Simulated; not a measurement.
# Single-point calculation of K3I2Br

- system: K3I2Br (P-3m1, 6 atoms in the cell)
- method: DFT PBEsol, scalar-relativistic, plane waves, PAW, no spin polarisation

The structure derives from a Materials Project entry.

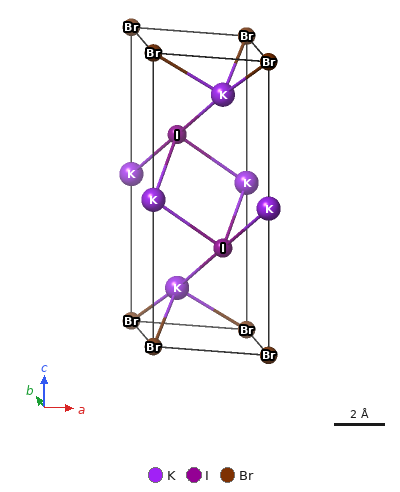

*The structure (ball-and-stick view of the cell of the calculation, seen slightly off an axis).*

Near neighbours in the crystal (not all of them lie inside the picture): K has 6 I at 3.52 Å; K has 3 Br at 3.36 Å and 3 I at 3.53 Å; I has 6 K at 3.52 to 3.53 Å; Br has 6 K at 3.36 Å.

## Input file
```yaml
crystal:
  lattice:
    - [4.8988675029, 0.0, 0.0]
    - [-2.4494337515, 4.2425437073, 0.0]
    - [0.0, 0.0, 12.04285239]
  atoms:
    - { symbol: K, position: [0.0, 0.0, 0.5] }
    - { symbol: K, position: [0.33333333, 0.66666667, 0.15133436] }
    - { symbol: K, position: [0.66666667, 0.33333333, 0.84866564] }
    - { symbol: I, position: [0.33333333, 0.66666667, 0.67382773] }
    - { symbol: I, position: [0.66666667, 0.33333333, 0.32617227] }
    - { symbol: Br, position: [0.0, 0.0, 0.0] }
basis:
  ecutwfc: 420
  fft_grid_basis: typed
kpoints:
  mp_grid: { grid: [6, 6, 2] }
hamiltonian:
  xc: pbesol
  pseudopotentials: { kind: paw }
scf:
  occupations: { method: gaussian, width: 0.05 }
output:
  forces: true
  stress: true
  eigenvalues: true
  bader: true
  write_density: true
  volumetric_format: npy
```

Run as:
```bash
dft run input.yaml --threads 2 --pin off --max-ram 4096MiB --backend cpu --events-out ev --progress --plain --runs-dir out
```

## What the program printed
```
Engine: dft, aarch64-unknown-linux-gnu
Pseudopotentials: kind: paw
Pseudopotential: K, paw, valence charge 9, recommended cutoff 420 eV (normal), K.paw
Pseudopotential: I, paw, valence charge 17, recommended cutoff 420 eV (normal), I.paw
Pseudopotential: Br, paw, valence charge 7, recommended cutoff 420 eV (normal), Br.paw
Functional definition: PBEsol
  exchange = pbesol_x
  correlation = pbesol_c
Crystal: 6 atoms, lattice volume = 250.295 Å³
Basis set: ecut = 420 eV, 4907 PW (Γ), exchange–correlation on 72×72×162 points (8 copies of the dense FFT grid, shifted against one another)
Bands: 41, of which v1, the nominal top of the filled ones, is band 34 counted from 1 (33 counted from 0)
Symmetry: 12 space group operations
Space group: P-3m1 (ITA 164), of the structure as read, at distance tolerance 6.3e-5 Å
k-points: 14 of 72
Non-local potential: K, projectors of the file, l = 0: 3, l = 1: 2, l = 2: 2
Non-local potential: I, projectors of the file, l = 0: 2, l = 1: 2, l = 2: 2, l = 3: 2
Non-local potential: Br, projectors of the file, l = 0: 2, l = 1: 2, l = 2: 2
PAW form: soft (Blöchl's): semilocal exchange-correlation on the pseudo side does not see the compensation charge
PAW frozen core: K, regenerated for the run's functional, and the local potential with it (the file was generated under x = pbe(κ = 0.804, μ = 0.2195149727645171), c = pbe(β = 0.06672455060314922))
PAW frozen core: I, regenerated for the run's functional, and the local potential with it (the file was generated under x = pbe(κ = 0.804, μ = 0.2195149727645171), c = pbe(β = 0.06672455060314922))
PAW frozen core: Br, regenerated for the run's functional, and the local potential with it (the file was generated under x = pbe(κ = 0.804, μ = 0.2195149727645171), c = pbe(β = 0.06672455060314922))
PAW one-centre angular grid: K, 110 points (default); XC on 64 Gauss nodes
PAW one-centre angular grid: I, 590 points (default); XC on 64 Gauss nodes
PAW one-centre angular grid: Br, 110 points (default); XC on 64 Gauss nodes
Initial density: superposition of atomic densities (neutral atoms: chi_scale 0, normalization atom), corrected by the library's trained network
Initial wavefunctions: pseudopotential atomic-orbital guess
Functional: x = pbesol(κ = 0.804, μ = 0.12345679012345678), c = pbesol(β = 0.046)
SCF iter   1: F=—  HF=-22158.457946 eV  |F-HF|=—  |Δ(HF+E_count)|=         —  Δρ=1.81e-3  dr2=8.25e-3  ethr=1.77e-3  ⟨swp⟩=15.1  Hψ=3319  notcnv=0
preconditioner: auto → Resta (q_TF=auto, 2.196 Å⁻¹)  ε∞=2.3  [insulator: Δε(μ)=3.680 eV  Ē_g=13.185 eV  σ=0.050 eV  W_gap=1.00  n_scr=50 (ndim 8)  ℏωp=15.2 eV  f_vac=0.115  D(μ)=0.00/eV (n_scr^D=0)  ε∞_Penn≈2.3]
SCF iter   2: F=—  HF=-22158.453546 eV  |F-HF|=—  |Δ(HF+E_count)|=   4.40e-3  Δρ=9.62e-4  dr2=1.90e-3  ethr=1.21e-5  ⟨swp⟩=2.2  Hψ=1162  notcnv=0  defer=12
SCF iter   3: F=—  HF=-22158.453481 eV  |F-HF|=—  |Δ(HF+E_count)|=   6.45e-5  Δρ=2.61e-4  dr2=1.71e-4  ethr=2.79e-6  ⟨swp⟩=2.0  Hψ=1024  notcnv=0  defer=6
automatic band count: iteration 3 solves 40 bands in place of 41: the levels show a gap, and the empty bands left out lie too high to hold charge; the band table lists the bands solved (type scf.n_extra_bands for more)
SCF iter   4: F=—  HF=-22158.453406 eV  |F-HF|=—  |Δ(HF+E_count)|=   7.48e-5  Δρ=9.78e-5  dr2=2.44e-5  ethr=2.52e-7  ⟨swp⟩=2.0  Hψ=1024  notcnv=0  defer=6
SCF iter   5: F=—  HF=-22158.453479 eV  |F-HF|=—  |Δ(HF+E_count)|=   7.31e-5  Δρ=2.71e-5  dr2=2.14e-6  ethr=3.58e-8  ⟨swp⟩=2.0  Hψ=1024  notcnv=0  defer=6
SCF iter   6: F=—  HF=-22158.453479 eV  |F-HF|=—  |Δ(HF+E_count)|=   9.45e-8  Δρ=8.18e-6  dr2=2.46e-7  ethr=3.15e-9  ⟨swp⟩=2.0  Hψ=1024  notcnv=0  defer=6
SCF iter   7: F=-22158.453480 eV  HF=-22158.453480 eV  |F-HF|=3.83e-8  |Δ(HF+E_count)|=   2.02e-7  Δρ=2.05e-6  dr2=1.25e-8  ethr=1.47e-10  ⟨swp⟩=11.1  Hψ=2610  notcnv=0
SCF 1 converged in 7 iterations: F = -22158.453480 eV  dr2 = 1.25e-8
  greatest PAW one-centre occupation: 0.999 electrons in one spin orbital (limit 2), on the I atom at site 4 (counted from 0), in its partial waves of l = 2
SCF converged after 7 iterations
Free energy (F): -22158.453480 eV
Harris-Foulkes:  -22158.453480 eV  (|F-HF|=3.83e-8)
Internal energy: -22158.453480 eV  (E = F + TS)
E sigma→0 (E₀):  -22158.453480 eV
Fermi energy:    3.812922 eV
--- Per-component energies (eV) ---
  E_band       = -1185.952055
  E_kinetic    = 1273.221937
  E_local      = -6803.370253  (includes V_loc(G=0)·N_el)
  E_nonlocal   = -65.293266
  E_hartree    = 3099.119616
  E_xc         = -916.481591
  E_vxc        = -851.898206  (∫ρ·V_xc dr)
  E_paw        = -13963.014096  (= ΣΔE_a)
  E_vpaw       = -936.852790  (= ΣTr[D̂ρ^β])
  E_aug_tail   = 0.000005  (compensation charges beyond the density's cutoff)
  E_ewald      = -4783.876041
  E_core_change = 1.240210  (= ΣΔE_core)
  E_smearing   = -0.000000  (= −TS)
  E_closure    = 0.000000  (closes the sum)
  Σ components = -22158.453480   (vs F -22158.453480, Δ=0.00e0)
--- Forces (eV/Å), atoms counted from 1 ---
  atom   1  K      0.00000000     0.00000000     0.00000000
  atom   2  K     -0.00000000    -0.00000000     0.01665401
  atom   3  K      0.00000000     0.00000000    -0.01665401
  atom   4  I      0.00000000     0.00000000     0.01315737
  atom   5  I     -0.00000000    -0.00000000    -0.01315737
  atom   6  Br    -0.00000000     0.00000000     0.00000000
  max |Σ_I F_I| component: 1.73e-18 eV/Å
--- Stress (GPa, compression-positive) ---
       -0.434121      -0.000000       0.000000
       -0.000000      -0.434121      -0.000000
        0.000000      -0.000000      -0.431397
  P = ⅓ Tr σ = -0.4332 GPa (-4.332 kbar)
--- Band table (eV; the first three rows and the last of 14) ---
  k-point 0: bands = ["-40.7416", "-40.7416", "-40.7416", "-40.7416", "-40.7411", "-40.7411", "-40.7348", "-40.7348", "-40.7348", "-40.7348", "-26.4013", "-26.3982", "-26.3275", "-10.9958", "-10.0474", "-9.9530", "-9.9530", "-9.9480", "-9.9480", "-9.9201", "-9.9147", "-9.8871", "-9.8871", "-8.5034", "-8.3549", "0.5784", "0.8349", "1.0435", "1.0435", "1.7661", "1.7845", "1.7845", "1.9618", "1.9618", "5.6636", "7.2287", "7.2464", "8.4440", "8.5493", "8.5493"]
  k-point 1: bands = ["-40.7416", "-40.7416", "-40.7416", "-40.7416", "-40.7411", "-40.7411", "-40.7348", "-40.7348", "-40.7347", "-40.7347", "-26.4013", "-26.3982", "-26.3275", "-10.9958", "-10.0132", "-9.9976", "-9.9530", "-9.9530", "-9.9480", "-9.9480", "-9.8871", "-9.8871", "-9.8708", "-8.5068", "-8.3521", "0.4312", "1.0414", "1.0414", "1.2401", "1.4639", "1.8062", "1.8062", "1.9412", "1.9412", "6.2112", "6.4403", "7.4528", "8.1233", "8.7622", "8.8392"]
  k-point 2: bands = ["-40.7416", "-40.7416", "-40.7416", "-40.7416", "-40.7411", "-40.7411", "-40.7348", "-40.7347", "-40.7347", "-40.7347", "-26.4006", "-26.3979", "-26.3271", "-10.9923", "-10.0381", "-10.0026", "-9.9598", "-9.9583", "-9.9486", "-9.9185", "-9.9098", "-9.8899", "-9.8621", "-8.4610", "-8.3592", "0.6302", "0.7486", "1.0229", "1.0896", "1.5770", "1.6082", "1.7084", "1.7446", "1.8849", "6.2196", "7.4904", "7.6646", "8.1768", "8.3306", "8.4709"]
  k-point 13: bands = ["-40.7417", "-40.7416", "-40.7416", "-40.7416", "-40.7411", "-40.7411", "-40.7347", "-40.7347", "-40.7347", "-40.7347", "-26.3976", "-26.3976", "-26.3254", "-10.9820", "-10.0317", "-10.0317", "-9.9752", "-9.9711", "-9.9711", "-9.9374", "-9.9374", "-9.8973", "-9.8336", "-8.3432", "-8.3432", "0.6362", "0.6362", "0.8310", "1.1670", "1.1802", "1.1802", "1.2956", "1.4628", "1.4628", "8.0609", "8.0609", "8.3067", "8.5311", "8.5850", "8.5850"]
--- Bader charges: 6 sites ---
  site symbol  charge [e]  shift [e]
     0      K      0.8091     0.0000
     1      K      0.8213     0.0000
     2      K      0.8213     0.0000
     3      I     -0.8078     0.0000
     4      I     -0.8078     0.0000
     5     Br     -0.8362     0.0000
  estimated error of the sums over rays = 2.9e-4 e
```

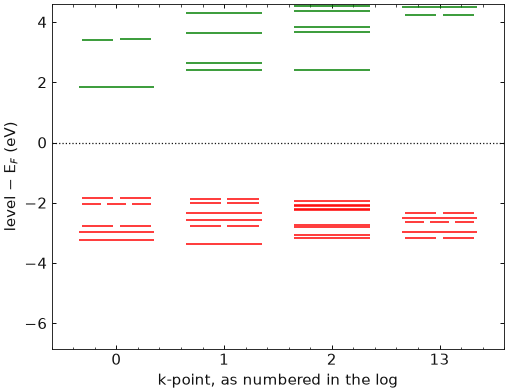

*Kohn–Sham levels near the Fermi level (dotted) at the few k-points that the log prints; levels within 0.02 eV of each other stand side by side.*

Among these points the highest filled and lowest empty levels are 3.70 eV apart, which is the gap on the mesh.

## Results in brief

| quantity | value |
| --- | --- |
| outcome | converged |
| space group (tolerance 0.01 Å) | P-3m1 (164) |
| electrons treated | 68 |
| free energy | −22158.4535 eV |
| Fermi energy | 3.813 eV |
| gap on the k-point mesh | 3.70 eV |
| pressure | −0.43 GPa |
| largest force (length of the vector) | 0.017 eV/Å |
| hardware | 2 threads of Arm Neoverse N1, 98 GiB of memory available, shared host |
| wall time | 22 s (CPU time 43 s) |
| peak memory | 0.52 GiB |
